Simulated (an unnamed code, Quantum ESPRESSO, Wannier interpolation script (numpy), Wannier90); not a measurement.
# Si2Mo: Hall conductivities by two programs, part 2 of 2

Aim: run one cell of Si2Mo through two programs and see how far the Hall conductivities agree.

unnamed code, and Quantum ESPRESSO with Wannier90; PBE, plane waves, spinors with spin–orbit coupling; Wannier interpolation.

So far. Step 4 (Sums over the zone): On the meshes from coarse to fine the spin Hall component z:xy at 300 K reads -84, -80 and -80 (hbar/e) S/cm. The last step changes it by under 1 %, so at the Fermi energy the sum has settled for this model. Step 5 (SCF on spinors, Quantum ESPRESSO): The run, held to time reversal, converged; its Fermi energy lies at 16.04 eV on this program's zero.

The database entry behind the starting cell is an old determination (1927), so it need not match the best structure at ambient conditions.

## (9) Berry-phase sums

Level of this step: Wannier interpolation of PBE plane-wave DFT on spinors with spin-orbit coupling, PseudoDojo norm-conserving fully relativistic potentials; rigid bands, intrinsic parts (Wannier interpolation script (numpy)).

The same sums are made on Wannier90's model.

A script takes Wannier90's subspace and gauge as they are, with no iterations of its own, and reads the exact spin matrices. Pairs of states closer than 0.02 eV are damped in the spin and orbital sums (the key broadening serves the optics alone). Meshes are rounded to multiples of the Wannier mesh, and the results are averaged over the point group, which imposes its zeros and equalities. 

The input, berry.in:

```
seed = w
model = wannier90
reduce_mesh = true
fermi_energy = 16.03773
temperature = 300
threads = 4
electrons = 14
meshes = 24 24 24  54 54 54  78 78 78
outer_window = 2.43 46.07
frozen_window = 2.43 19.04
broadening = 0.05
```

Run with:

```bash
> python berry.py berry.in
```

Output:

```text
Wannier interpolation of Berry-phase quantities

 bands 70, functions 34, k-points 216 (6 6 6), neighbours 10
 states in the outer window: 56 to 68; frozen: 14 to 20
 subspace: Omega_I = 33.6905 A^2 [...]; least singular value of the projections 1.17e-01; [...]; share on the trial orbitals 0.9261
 total spread 42.6244 A^2
   n      centre (A)                     spread (A^2)
   1   -0.0001   -0.0007    4.4729     0.9068
   2   -0.0004    0.0002    4.4747     0.9029
   3    0.3936   -0.4070    5.5746     1.0220
   4    0.3982   -0.4029    5.5751     1.0235
   5    0.5013   -0.2651    2.2862     1.0256
   6   -0.5522   -0.1284    2.2869     1.0221
[...]
sums are averaged over 32 operations of the point group (16 with time reversal)
 Fermi level of the model for 14 electrons at 300 K: 16.0952 eV (+58 meV from the typed one)
 model ready after 22 s

 anomalous Hall conductivity at the Fermi level (S/cm)
   mesh            T = 0: yz          zx          xy    |  T: yz          zx          xy       seconds   points summed
   24   24   24          0.0         0.0         0.0  |         0.0         0.0         0.0      18.2     13824
   54   54   54          0.0         0.0         0.0  |         0.0         0.0         0.0      21.1     16200
   78   78   78          0.0         0.0         0.0  |         0.0         0.0         0.0      56.9     42336
 mesh 24 24 24: spin Hall z:xy x:yz y:zx     -82.8       0.0      -9.6; orbital    1980.5    2472.0    2707.3; Nernst   0.000   0.000   0.000
 mesh 54 54 54: spin Hall z:xy x:yz y:zx     -79.4       0.4      -5.9; orbital    1976.4    2472.4    2711.2; Nernst   0.000   0.000   0.000
 mesh 78 78 78: spin Hall z:xy x:yz y:zx     -79.0       0.5      -5.9; orbital    1976.1    2472.3    2711.7; Nernst   0.000   0.000   0.000
 largest part removed by the averaging on the shifted mesh 24 24 24 (noise of model and mesh): ahc 1, shc 3, ohc 11

 at the Fermi level, T = 300 K: states below 14.000, density of states 0.258 /eV a cell
[...]
plasma energies xx yy zz (eV):    2.294    2.294    2.873
[...]
spin Hall conductivity ((hbar/e) S/cm); rows current, columns field
   x         0.0        0.0        0.0
             0.0        0.0        0.5
             0.0        5.9        0.0
   y         0.0        0.0       -0.5
             0.0        0.0        0.0
            -5.9        0.0        0.0
   z         0.0      -79.0        0.0
            79.0        0.0        0.0
             0.0        0.0        0.0
 orbital (atom-centred) Hall conductivity ((hbar/e) S/cm); rows current, columns field
   x         0.0        0.0        0.0
             0.0        0.0     2472.3
             0.0    -2711.7        0.0
   y         0.0        0.0    -2472.3
             0.0        0.0        0.0
          2711.7        0.0        0.0
   z         0.0     1976.1        0.0
         -1976.1        0.0        0.0
             0.0        0.0        0.0
[...]
done after 118 s
```

Wall time 2 min (4 threads of Intel Xeon at 2.70GHz, shared host); peak memory 0.82 GiB; 6.7 min of CPU time.

Counting electrons on the dense mesh moves the Fermi energy by +58 meV from the typed one; the mesh and smearing of the self-consistent run and the miss of the model all enter. All sums of the script use the moved value.

The model follows the run's bands within 1.5 eV of the Fermi energy to 8 meV r.m.s. and 33 meV at worst, inside the 50 and 400 meV that were set as limits.

On the meshes from coarse to fine the spin Hall component z:xy at 300 K reads -83, -79 and -79 (hbar/e) S/cm. The last step changes it by under 1 %, so at the Fermi energy the sum has settled for this model.

## (10) Side by side

Potentials: norm-conserving in the unnamed code, norm-conserving in Quantum ESPRESSO (the same PseudoDojo files). Cutoffs 870 and 925.2 eV, self-consistent meshes 9×9×9 and 9×9×9, smearing 0.05 and 0.05 eV.

```
                                              quantity  unnamed  Quantum ESPRESSO
                spin Hall conductivity ((hbar/e) S/cm)      -80               -79
miss along the path near the Fermi energy, r.m.s. (eV)  0.01572             0.008
```

The runs together, line x:yz. Table of spin Hall conductivity, x:yz by shift of the Fermi energy, zero at the neutral filling; values in (hbar/e) S/cm:

```
shift of the Fermi energy (eV)  unnamed  Quantum ESPRESSO
                         -1.50    -130              -129
                         -1.25    -138              -125
                         -1.00   -78.2             -79.1
                         -0.75   -51.5             -58.1
                         -0.50   -14.4             -13.3
                         -0.25    -7.4              -6.1
                          0.00    1.30             0.500
                          0.25    10.7              10.5
                          0.50    32.8              31.9
                          0.75    17.9              20.1
                          1.00   -43.3             -27.8
                          1.25   -20.7             -20.3
                          1.50   -17.5             -15.9
```

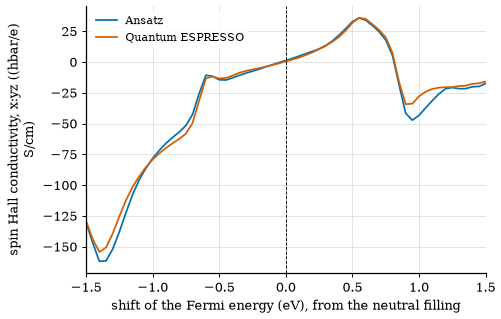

Spin Hall conductivity, x:yz against shift of the Fermi energy.

## (11) A check by hand

The volume an atom is 13.42 Å³, and its cube root, d = 2.38 Å, serves as a length scale. One conductance quantum over that length gives (e²/h)/d = 3.874×10⁻⁵ S / 2.38×10⁻⁸ cm = 1628 S/cm. The computed -79 (ħ/e) × S/cm is -0.05 of that. For a sample with a resistivity of 50 μΩ cm (σ = 2×10⁴ S/cm, a value assumed for the example) the spin Hall angle, θ = (2e/ħ) σ_s/σ, would be 2 × -79/20000 = -0.79 %; authors who leave out the factor 2 quote half of that.

## (12) Results

* spin Hall conductivity, the unnamed code: -80 (hbar/e) S/cm
* spin Hall conductivity, Quantum ESPRESSO: -79 (hbar/e) S/cm

In words: The spin Hall conductivities, -80 and -79, differ by 1.2 % of the larger. Over the scan the two curves (x:yz) lie furthest apart at a shift of 1.00 eV (-43.3 against -27.8), which is 9.6 % of the larger curve's peak. Both models are summed by one script on like meshes, so this tests the states and the Wannier functions, not the sum. The spin operators differ too: projected for the unnamed code, exact for Quantum ESPRESSO. The orbital Hall values in the logs, 1635 and 1976, rest on different operators (the key l_leaves_out is set in one alone) and can't be compared. Only the intrinsic part is computed; wherever there are carriers, scattering adds side-jump and skew parts of either sign.

[Logs and program files are shortened in this print: banners, set-up blocks, solver, clock and traceback lines can be left out without a mark of their own.]

[Logs are printed without paths, hosts, clocks, repeated set-up lines and the standing remarks that a program may print on its own settings, such as how far it seeks lower states.]

[Hosts, paths, dates, database ids (printed as entryN), source tags and the programs' standing remarks are cut or masked in the printed files.]

[Where a cell is said to come from a database of computed structures, the database is the Materials Project.]

[Lattice constants of own cells that a recipe calls measured were typed without a cited source.]

[This study's Quantum ESPRESSO runs used version 7.5.]
